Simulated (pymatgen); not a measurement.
# Powder pattern of LiVCuO₄

LiVCuO₄ is orthorhombic, space group Imma (No. 74). What is shown is a simulation from the crystal structure: Cu Kα radiation (1.5418 Å), from 0° to 60°, kinematic theory, the atoms at rest. Lines under 0.5 % of the strongest are left out.

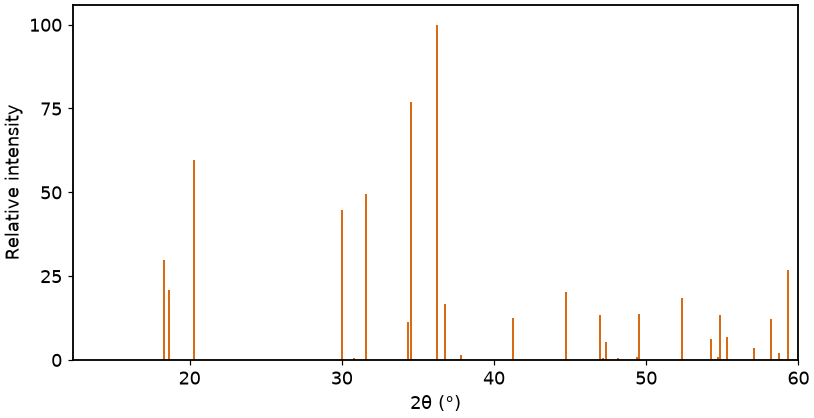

**Which spacing of lattice planes gives the strongest line?** d = λ / (2 sin θ) = 1.5418 / (2 × sin 18.120°) = 2.479 Å; the planes are (121).

**Where would the line at 20.28° stand with Mo Kα radiation (0.71073 Å)?** The spacing stays at 4.379 Å, so sin θ = 0.71073 / (2 × 4.379) = 0.0812 and 2θ = 9.3°.

Run time: 1.5 s on 1 thread of Arm Neoverse V1, shared host (pymatgen, X-ray powder pattern, LiVCuO4).
